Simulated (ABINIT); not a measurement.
# Atoms in MgO

MgO in the hexagonal space group P6₃mc, with a = 3.302 Å and c = 5.019 Å. The picture shows the structure after relaxing cell and atoms with PBEsol in ABINIT.

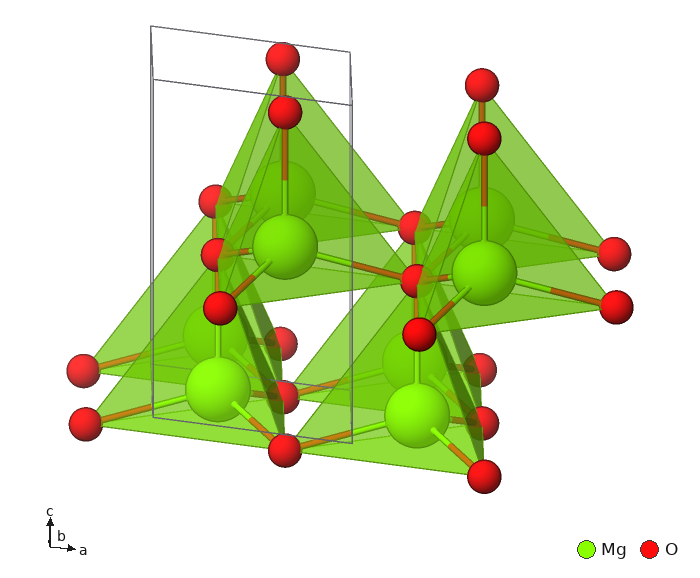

The Mg atoms sit inside the shaded polyhedra. The frame is the conventional cell. Atoms beyond the cell are drawn where they complete the neighbours of those inside.

Each Mg has four O neighbours, 1.98–1.99 Å away, at the corners of a tetrahedron. The MgO₄ tetrahedra share corners with one another. Each O is bound to four Mg. Taken together, the bonds run through the whole crystal in three dimensions.

The conventional cell holds 2 formula units in 47.4 Å³, which makes a density of 2.82 g/cm³. This is not the usual form of MgO, which has the space group Fm3̄m.

Run time: 78 s on 8 MPI ranks of Arm Neoverse V2, shared host (ABINIT, relax cell and atoms, PBEsol, MgO, 4 atoms, k-mesh 6×6×4, cutoff 42 Ha).
